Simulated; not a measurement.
# Geometry relaxation, with input and output: LaGdBr2O2 (part 1 of 4)

- system: LaGdBr2O2 (24 atoms in the cell)
- method: DFT r2SCAN, scalar-relativistic, plane waves, PAW, spin-polarised

The structure derives from a Materials Project entry. It belongs to a series of runs on one base structure; here: the perfect supercell shaken and relaxed. Figures and captions count atoms from 1; the log counts them from 0 in places.

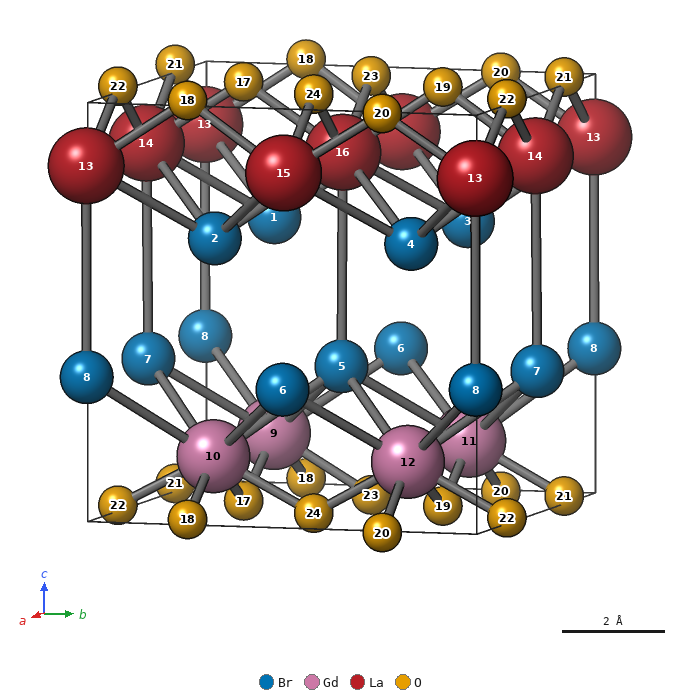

**Figure 1.** The input geometry (ball-and-stick view of the cell of the calculation, seen slightly off an axis; atoms are numbered from 1 in the order of the input). An atom can appear more than once, as a periodic image.

### Input file
```yaml
crystal:
  lattice:
    - [0.0, -7.9902395073, 0.0]
    - [7.9902395073, 0.0, 0.0]
    - [0.0, 0.0, 8.2790366137]
  atoms:
    - { symbol: Br, position: [0.257935657, 0.253209753, 0.6608792654] }
    - { symbol: Br, position: [0.7466072523, 0.2490775269, 0.6585095535] }
    - { symbol: Br, position: [0.2470306258, 0.7474613372, 0.6652365214] }
    - { symbol: Br, position: [0.7510050773, 0.7553875362, 0.6611286748] }
    - { symbol: Br, position: [0.5029415315, 0.5004909103, 0.3369863116] }
    - { symbol: Br, position: [0.9982668047, 0.4998343603, 0.3296871396] }
    - { symbol: Br, position: [0.5026625657, 0.0039075643, 0.3403569685] }
    - { symbol: Br, position: [0.9996087434, -0.0031121256, 0.344661287] }
    - { symbol: Gd, position: [0.259085565, 0.252352504, 0.1460421797], spin: 7.55 }
    - { symbol: Gd, position: [0.7521333513, 0.2470759867, 0.1390820679], spin: 7.55 }
    - { symbol: Gd, position: [0.2556111615, 0.7533914823, 0.1423476913], spin: 7.55 }
    - { symbol: Gd, position: [0.7545289728, 0.747941845, 0.1409643726], spin: 7.55 }
    - { symbol: La, position: [-0.0015542803, -0.0047892458, 0.8489614345] }
    - { symbol: La, position: [0.4971086324, -0.0029043046, 0.8534935807] }
    - { symbol: La, position: [-0.001598435, 0.5027036381, 0.8469321919] }
    - { symbol: La, position: [0.4983910797, 0.5024544053, 0.8472356814] }
    - { symbol: O, position: [0.4999022216, 0.2480248109, 0.0077955404] }
    - { symbol: O, position: [0.9925198084, 0.2539260148, 0.011997233] }
    - { symbol: O, position: [0.4903499041, 0.7571060005, 0.0098602679] }
    - { symbol: O, position: [0.9962462306, 0.7556365887, -0.0036304484] }
    - { symbol: O, position: [0.2490497015, -0.004507738, 0.0170016423] }
    - { symbol: O, position: [0.7503753305, 0.0011453513, 0.0146224545] }
    - { symbol: O, position: [0.2454906365, 0.4982782243, 0.0045040665] }
    - { symbol: O, position: [0.7422640781, 0.5020622653, 0.0100557547] }
basis:
  ecutwfc: 500
  xc_grid: 3
kpoints:
  mp_grid: { grid: [2, 2, 2], shift: [0.5, 0.5, 0.5] }
hamiltonian:
  xc: r2scan
scf:
  occupations: { method: gaussian, width: 0.02 }
  lower_state_search: "off"
output:
  forces: true
  stress: false
  eigenvalues: true
  populations: true
  hubbard: { sites: [{ species: Gd, l: f }] }
magnetization:
  spin_polarized: true
relax:
  adjacent_minimum: "off"
  f_tol: 0.03
  max_steps: 25
```

Command:
```bash
dft run input.yaml --threads 8 --pin off --max-ram 14336MiB --backend cpu --events-out ev --progress --plain --runs-dir out
```

### What the program printed
```
Gd: projections on atomic orbitals take those of the free atom [Kr 4d10] 4f7 5s2 5p6 5d1 6s2, of charge +0.00 (hamiltonian.pseudopotentials.projection_atoms); the dataset's partial waves leave at most 2.5e-4 of an orbital's norm unspanned inside its sphere
La: projections on atomic orbitals take those of the free atom [Kr 4d10] 4f0 5s2 5p6 5d1 6s2, of charge +0.00 (hamiltonian.pseudopotentials.projection_atoms); the dataset's partial waves leave at most 1.9e-5 of an orbital's norm unspanned inside its sphere
Engine: dft, x86_64-unknown-linux-gnu
Pseudopotentials: kind: paw
Pseudopotential: Br, paw, valence charge 7, recommended cutoff 500 eV (meta_gga), Br.paw
Pseudopotential: Gd, paw, valence charge 18, recommended cutoff 500 eV (meta_gga), Gd.paw
Pseudopotential: La, paw, valence charge 11, recommended cutoff 500 eV (meta_gga), La.paw
Pseudopotential: O, paw, valence charge 6, recommended cutoff 500 eV (meta_gga), O.paw
Functional definition: r2SCAN
  parameter k0 = 0.174
  parameter k1 = 0.065
  parameter a1 = 4.9479
  exchange = r2scan_x(k0 = k0, k1 = k1, a1 = a1)
  correlation = r2scan_c
Crystal: 24 atoms, lattice volume = 528.566 Å³
Basis set: ecut = 500 eV, 13423 PW (Γ), exchange–correlation on 180×180×192 points (27 copies of the dense FFT grid, shifted against one another)
Bands: 151, of which v1, the nominal top of the filled ones, is band 110 counted from 1 (109 counted from 0)
Symmetry: 1 space group operations
Space group: P1 (ITA 1), of the structure as read, at distance tolerance 8.1e-5 Å
Magnetic group: BNS 1.1 (UNI 1), of the structure as read, at distance tolerance 8.1e-5 Å
k-points: 4 of 8 (time reversal used)
Non-local potential: Br, projectors of the file, l = 0: 2, l = 1: 2, l = 2: 2
Non-local potential: Gd, projectors of the file, l = 0: 3, l = 1: 2, l = 2: 2, l = 3: 3
Non-local potential: La, projectors of the file, l = 0: 3, l = 1: 2, l = 2: 2, l = 3: 3
Non-local potential: O, projectors of the file, l = 0: 2, l = 1: 2, l = 2: 1
PAW form: soft (Blöchl's): semilocal exchange-correlation on the pseudo side does not see the compensation charge
PAW frozen core: Br, regenerated for the run's functional (the file was generated under x = pbe(κ = 0.804, μ = 0.2195149727645171), c = pbe(β = 0.06672455060314922))
PAW frozen core: Gd, regenerated for the run's functional (the file was generated under x = pbe(κ = 0.804, μ = 0.2195149727645171), c = pbe(β = 0.06672455060314922))
PAW frozen core: La, regenerated for the run's functional (the file was generated under x = pbe(κ = 0.804, μ = 0.2195149727645171), c = pbe(β = 0.06672455060314922))
PAW frozen core: O, regenerated for the run's functional (the file was generated under x = pbe(κ = 0.804, μ = 0.2195149727645171), c = pbe(β = 0.06672455060314922))
PAW one-centre angular grid: Br, 302 points (default); XC on 160 Gauss nodes
PAW one-centre angular grid: Gd, 2702 points (default); XC on 224 Gauss nodes
PAW one-centre angular grid: La, 974 points (default); XC on 160 Gauss nodes
PAW one-centre angular grid: O, 302 points (default); XC on 160 Gauss nodes
Initial density: superposition of atomic densities (chi_scale 0.1, normalization cell, long waves kept (reshape's long-wave potential 0.07 eV rms))
Starting moments: Σ|m| = 30.2 μB on 4 of 24 sites
Initial wavefunctions: pseudopotential atomic-orbital guess
Functional: x = r2scan, c = r2scan; τ floored in thin density (d = 2e-4 eV/Å³)
SCF iter   1: F=-86848.445773 eV  HF=-89400.088567 eV  |F-HF|=2.55e3  |Δ(HF+E_count)|=         —  Δρ=4.09e-1 (↑1.37e-1 ↓4.09e-1)  dr2=2.39e3  dr2_τ=5.45e0  dr2_m=1.11e2  M=2.642 μB ∫|m|=4.255 μB  β_m=0.30  ethr=3.10e-3  ⟨swp⟩=7.0  Hψ=4869  notcnv=0
preconditioner: auto → Kerker (q_TF=auto, 2.357 Å⁻¹)  [metal: Δε(μ)=0.023 eV  Ē_g=9.954 eV  σ=0.020 eV  W_gap=0.49  n_scr=118 (ndim 8)  ℏωp=22.4 eV  f_vac=0.001  D(μ)=44.41/eV (n_scr^D=510)]
spin=Collinear: Kerker preconditioning applied to the charge; magnetization (m = ρ↑ − ρ↓) channel mixes plain (no charge-response kernel on spin).
SCF iter   2: F=-84678.629806 eV  HF=-89875.836444 eV  |F-HF|=5.20e3  |Δ(HF+E_count)|=    4.76e2  Δρ=4.93e-1 (↑4.93e-1 ↓3.13e-1)  dr2=4.79e3  dr2_τ=6.58e0  dr2_m=5.90e1  M=0.360 μB ∫|m|=1.851 μB  β_m=0.30  ethr=3.10e-3  ⟨swp⟩=9.0  Hψ=4129  notcnv=0  defer=181  κ⁻¹=1.0e0(r=1)
SCF iter   3: F=-87708.341022 eV  HF=-89414.081981 eV  |F-HF|=1.71e3  |Δ(HF+E_count)|=    4.62e2  Δρ=2.74e-1 (↑2.74e-1 ↓2.35e-1)  dr2=1.49e3  dr2_τ=8.44e0  dr2_m=1.77e1  M=10.843 μB ∫|m|=12.122 μB  β_m=0.30  ethr=3.10e-3  ⟨swp⟩=12.1  Hψ=5688  notcnv=0  defer=184  κ⁻¹=6.6e-2(r=2)
SCF iter   4: F=-88474.188090 eV  HF=-89394.834872 eV  |F-HF|=9.21e2  |Δ(HF+E_count)|=    1.92e1  Δρ=2.62e-1 (↑2.62e-1 ↓1.45e-1)  dr2=8.43e2  dr2_τ=3.52e0  dr2_m=7.03e1  M=14.000 μB ∫|m|=14.225 μB  β_m=0.30  ethr=3.10e-3  ⟨swp⟩=7.6  Hψ=3484  notcnv=0  defer=191  κ⁻¹=3.4e-2(r=3)
SCF iter   5: F=-89046.772511 eV  HF=-89371.692226 eV  |F-HF|=3.25e2  |Δ(HF+E_count)|=    2.31e1  Δρ=1.65e-1 (↑1.56e-1 ↓1.65e-1)  dr2=2.99e2  dr2_τ=1.31e0  dr2_m=7.36e1  M=20.648 μB ∫|m|=20.851 μB  β_m=1.00  ethr=3.10e-3  ⟨swp⟩=5.9  Hψ=3057  notcnv=0  defer=171  κ⁻¹=4.9e-3(r=4)
SCF iter   6: F=-88150.150892 eV  HF=-89370.741432 eV  |F-HF|=1.22e3  |Δ(HF+E_count)|=   9.51e-1  Δρ=2.84e-1 (↑2.84e-1 ↓2.17e-1)  dr2=1.11e3  dr2_τ=5.76e-1  dr2_m=1.26e2  M=14.000 μB ∫|m|=15.260 μB  β_m=0.30  ethr=3.10e-3  ⟨swp⟩=5.8  Hψ=3665  notcnv=0  defer=177  κ⁻¹=3.2e-3(r=5)
SCF iter   7: F=-89385.353066 eV  HF=-89366.801590 eV  |F-HF|=1.86e1  |Δ(HF+E_count)|=    3.94e0  Δρ=1.23e-1 (↑1.19e-1 ↓1.23e-1)  dr2=7.87e0  dr2_τ=2.34e0  dr2_m=6.96e1  M=28.000 μB ∫|m|=28.021 μB  β_m=1.00  ethr=3.10e-3  ⟨swp⟩=5.4  Hψ=2764  notcnv=0  defer=170  κ⁻¹=1.0e-4(r=6)
SCF iter   8: F=-89385.892052 eV  HF=-89355.387630 eV  |F-HF|=3.05e1  |Δ(HF+E_count)|=    1.14e1  Δρ=1.56e-2 (↑1.43e-2 ↓1.56e-2)  dr2=4.69e0  dr2_τ=2.14e-1  dr2_m=7.53e-1  M=28.000 μB ∫|m|=28.123 μB  β_m=1.00  ethr=3.10e-3  ⟨swp⟩=4.6  Hψ=3020  notcnv=0  defer=176  κ⁻¹=3.3e-5(r=7)
SCF iter   9: F=-89387.209842 eV  HF=-89371.432608 eV  |F-HF|=1.58e1  |Δ(HF+E_count)|=    1.60e1  Δρ=1.25e-2 (↑1.25e-2 ↓6.05e-3)  dr2=2.46e0  dr2_τ=2.86e-2  dr2_m=1.01e-1  M=28.000 μB ∫|m|=28.096 μB  β_m=1.20  ethr=2.13e-3  ⟨swp⟩=11.1  Hψ=4098  notcnv=0  defer=179
Mixer restart at iter 9: flushing history
spin-set hold released at iteration 9 (site moments contracting): the magnetisation degrees of freedom join the quasi-Newton model from the next iteration; the mixer history was flushed
SCF iter  10: F=-89389.558041 eV  HF=-89379.245563 eV  |F-HF|=1.03e1  |Δ(HF+E_count)|=    7.81e0  Δρ=4.67e-3 (↑3.92e-3 ↓4.67e-3)  dr2=1.18e0  dr2_τ=1.35e-2  dr2_m=1.16e-2  M=28.000 μB ∫|m|=28.210 μB  β_m=1.20  ethr=1.12e-3  ⟨swp⟩=5.1  Hψ=2706  notcnv=0  defer=169  κ⁻¹=1.0e0(r=1)
SCF iter  11: F=-89390.355146 eV  HF=-89386.351604 eV  |F-HF|=4.00e0  |Δ(HF+E_count)|=    7.11e0  Δρ=3.33e-3 (↑2.75e-3 ↓3.33e-3)  dr2=8.59e-1  dr2_τ=8.30e-3  dr2_m=1.09e-2  M=28.000 μB ∫|m|=28.284 μB  β_m=1.20  ethr=5.34e-4  ⟨swp⟩=7.4  Hψ=2604  notcnv=0  defer=172  κ⁻¹=6.5e-2(r=2)
SCF iter  12: F=-89390.987133 eV  HF=-89391.363450 eV  |F-HF|=3.76e-1  |Δ(HF+E_count)|=    5.01e0  Δρ=1.65e-3 (↑1.47e-3 ↓1.65e-3)  dr2=4.26e-1  dr2_τ=1.91e-3  dr2_m=9.59e-4  M=28.000 μB ∫|m|=28.331 μB  β_m=1.20  ethr=3.90e-4  ⟨swp⟩=8.8  Hψ=3412  notcnv=0  defer=172  κ⁻¹=4.1e-2(r=3)
SCF iter  13: F=-89390.809651 eV  HF=-89387.618847 eV  |F-HF|=3.19e0  |Δ(HF+E_count)|=    3.74e0  Δρ=2.75e-3 (↑1.82e-3 ↓2.75e-3)  dr2=1.66e-1  dr2_τ=7.43e-3  dr2_m=5.33e-3  M=28.000 μB ∫|m|=28.340 μB  β_m=1.20  ethr=1.94e-4  ⟨swp⟩=7.9  Hψ=3716  notcnv=0  defer=172  κ⁻¹=1.6e-2(r=4)
SCF iter  14: F=-89391.046742 eV  HF=-89389.230391 eV  |F-HF|=1.82e0  |Δ(HF+E_count)|=    1.61e0  Δρ=1.73e-3 (↑1.62e-3 ↓1.73e-3)  dr2=6.41e-2  dr2_τ=4.73e-3  dr2_m=5.88e-3  M=28.000 μB ∫|m|=28.312 μB  β_m=1.20  ethr=7.54e-5  ⟨swp⟩=7.1  Hψ=3171  notcnv=0  defer=170  κ⁻¹=1.2e-2(r=5)
preconditioner: auto → Resta (q_TF=auto, 2.357 Å⁻¹)  ε∞=4.3  [insulator: Δε(μ)=4.470 eV  Ē_g=12.754 eV  σ=0.020 eV  W_gap=1.00  n_scr=118 (ndim 8)  ℏωp=23.1 eV  f_vac=0.019  D(μ)=0.00/eV (n_scr^D=0)  ε∞_Penn≈4.3]
spin=Collinear: Resta preconditioning applied to the charge; magnetization (m = ρ↑ − ρ↓) channel mixes plain (no charge-response kernel on spin).
SCF iter  15: F=-89391.210471 eV  HF=-89390.859212 eV  |F-HF|=3.51e-1  |Δ(HF+E_count)|=    1.63e0  Δρ=6.98e-4 (↑6.04e-4 ↓6.98e-4)  dr2=8.39e-3  dr2_τ=3.29e-4  dr2_m=2.33e-4  M=28.000 μB ∫|m|=28.327 μB  β_m=1.20  ethr=2.92e-5  ⟨swp⟩=7.0  Hψ=3409  notcnv=0  defer=170  κ⁻¹=6.9e-3(r=6)
SCF iter  16: F=-89391.229548 eV  HF=-89391.178935 eV  |F-HF|=5.06e-2  |Δ(HF+E_count)|=   3.20e-1  Δρ=3.71e-4 (↑3.54e-4 ↓3.71e-4)  dr2=2.86e-3  dr2_τ=3.78e-5  dr2_m=1.81e-5  M=28.000 μB ∫|m|=28.328 μB  β_m=1.20  ethr=3.81e-6  ⟨swp⟩=4.8  Hψ=3074  notcnv=0  defer=171  κ⁻¹=1.7e-3(r=7)
SCF iter  17: F=-89391.232034 eV  HF=-89391.239627 eV  |F-HF|=7.59e-3  |Δ(HF+E_count)|=   6.07e-2  Δρ=1.80e-4 (↑1.71e-4 ↓1.80e-4)  dr2=7.84e-4  dr2_τ=1.02e-5  dr2_m=1.53e-6  M=28.000 μB ∫|m|=28.327 μB  β_m=1.20  ethr=1.30e-6  ⟨swp⟩=5.0  Hψ=2551  notcnv=0  defer=171  κ⁻¹=1.7e-4(r=8)
SCF iter  18: F=-89391.232482 eV  HF=-89391.231127 eV  |F-HF|=1.35e-3  |Δ(HF+E_count)|=   8.50e-3  Δρ=7.97e-5 (↑6.90e-5 ↓7.97e-5)  dr2=1.16e-4  dr2_τ=4.56e-6  dr2_m=4.90e-6  M=28.000 μB ∫|m|=28.324 μB  β_m=1.20  ethr=3.57e-7  ⟨swp⟩=2.9  Hψ=2197  notcnv=0  defer=170  κ⁻¹=1.2e-4(r=8)
SCF iter  19: F=-89391.232610 eV  HF=-89391.232466 eV  |F-HF|=1.44e-4  |Δ(HF+E_count)|=   1.34e-3  Δρ=4.34e-5 (↑3.96e-5 ↓4.34e-5)  dr2=3.01e-5  dr2_τ=3.47e-7  dr2_m=2.96e-7  M=28.000 μB ∫|m|=28.322 μB  β_m=1.20  ethr=5.28e-8  ⟨swp⟩=2.4  Hψ=2087  notcnv=0  defer=170  κ⁻¹=4.8e-5(r=8)
SCF iter  20: F=-89391.232628 eV  HF=-89391.232647 eV  |F-HF|=1.82e-5  |Δ(HF+E_count)|=   1.80e-4  Δρ=1.96e-5 (↑1.96e-5 ↓1.92e-5)  dr2=6.88e-6  dr2_τ=8.76e-8  dr2_m=6.29e-8  M=28.000 μB ∫|m|=28.322 μB  β_m=1.20  ethr=1.02e-8  ⟨swp⟩=17.9  Hψ=9384  notcnv=0  κ⁻¹=1.8e-5(r=8)
SCF iter  21: F=-89391.232632 eV  HF=-89391.232631 eV  |F-HF|=1.57e-6  |Δ(HF+E_count)|=   1.60e-5  Δρ=8.98e-6 (↑8.98e-6 ↓8.78e-6)  dr2=1.63e-6  dr2_τ=1.98e-8  dr2_m=2.22e-8  M=28.000 μB ∫|m|=28.323 μB  ethr=3.13e-9  ⟨swp⟩=6.0  Hψ=4130  notcnv=0
SCF 1 converged in 21 iterations: F = -89391.232632 eV  dr2 = 1.63e-6
  greatest PAW one-centre occupation: 0.992 electrons in one spin orbital (limit 2), on the Gd atom at site 8 (counted from 0), in its partial waves of l = 3
relax step   1: F+E_penalty+E_count = -89391.23263212 eV  Δ(F+E_penalty+E_count) = +0.000e0 eV  max|allowed force component| = 9.494e-1 eV/Å  Δτ_max = 0.0000 Å  (21 SCF iters, dr2 threshold 2.25e-5 eV, accepted)
Initial density: handed on by an earlier stage of this run
Starting moments: Σ|m| = 30.2 μB on 4 of 24 sites; this step starts from the density that it was given
Initial wavefunctions: those handed on with the density
iter 1 solved again at ethr=2.87e-4 eV; its pass at ethr=3.10e-3 eV (dr2=6.31e-1 eV) is discarded
```

The r2SCAN relaxation behind this (24 atoms in its input) took 91 s of wall time on 8 threads of Intel Xeon 6975P-C (Granite Rapids), with a peak memory of 4.3 GiB. The host was shared, so the time is rough. The program was a development build.
